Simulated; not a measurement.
System: BaAlSiH, space group P3m1 (No. 156).

Structure:
```
CELL_PARAMETERS angstrom
4.31893 0.00000 0.00000
-2.15947 3.74031 0.00000
0.00000 0.00000 5.25328
ATOMIC_POSITIONS crystal
Ba 0.00000 0.00000 0.00136
Al 0.66667 0.33333 0.46351
Si 0.33333 0.66667 0.54302
H 0.66667 0.33333 0.13501
```

How it was computed, with an electronic-structure code: Born effective charges by linear response at the zone centre, in units of the proton charge, Cartesian axes of the given cell; DFT, r2SCAN, plane waves, PAW. Level: r2SCAN, no spin polarisation.

```json
{"setting": "periodic directions", "value": "3"}
{"setting": "potentials", "value": "PAW"}
{"setting": "wave cutoff", "value": "500 eV"}
{"setting": "k mesh", "value": "6×6×4"}
```

What does the calculation give for the mean Born effective charge of each atom? The cases: Ba; Al; Si; H.

The largest in size is that of Si, −2.70 e, and the charges add up to 0.00 e. Al is the most anisotropic: its diagonal components run from 1.22 to 2.31 e. The Born charge xx, in e, is 1.993 for Ba, 2.305 for Al, −2.930 for Si and −1.368 for H. The Born charge zz, in e, is 2.646 for Ba, 1.221 for Al, −2.238 for Si and −1.629 for H.

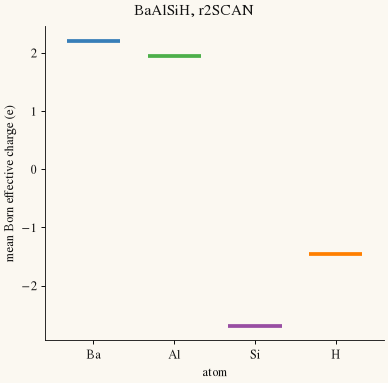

Time and hardware: the run behind this (4 atoms in its input) needed 2.8 min of wall time on 2 threads of Arm Neoverse V1, with a peak memory of 1.5 GiB. The command was `dft run input.yaml --threads 2 --pin off --max-ram 2211MiB --backend cpu --events-out ev --progress --plain --runs-dir out`. The host was shared with other jobs. The program was a development build.
